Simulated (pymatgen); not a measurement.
# Li₅NCl₂ with part of its Cl replaced by I

Li₅NCl₂, trigonal, space group R3̄m (No. 166); a = 3.615 Å and c = 28.452 Å (computed by DFT). Kinematic patterns for Co Kα₁ radiation (1.7890 Å), with 30 %, 40 % and 50 % of the Cl atoms replaced at random by I. Each pattern is scaled to its strongest line.

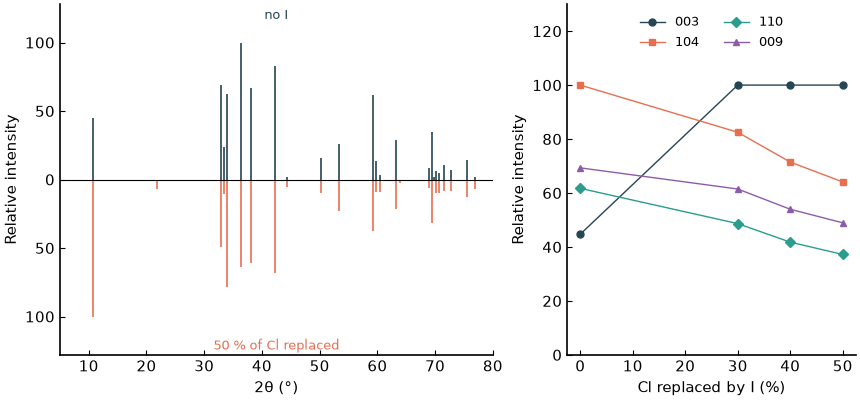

(003) at 10.82° changes most, from 45 % of the strongest line to 100 %. I has 53 electrons, Cl 17, so the site scatters X-rays more strongly, and lines in which it adds to or cancels the other atoms grow or fade. The cell was kept fixed, so the lines stay where they are; in a real solid solution the lattice constants would change too and shift them. The structure is taken as given: this run doesn't tell whether it is the form that the compound takes at room conditions.

Run times and hardware (pymatgen, X-ray powder pattern, Li5NCl2): 4 runs, 1.2 to 1.3 s each, on 1 thread of Arm Neoverse V2, shared host.
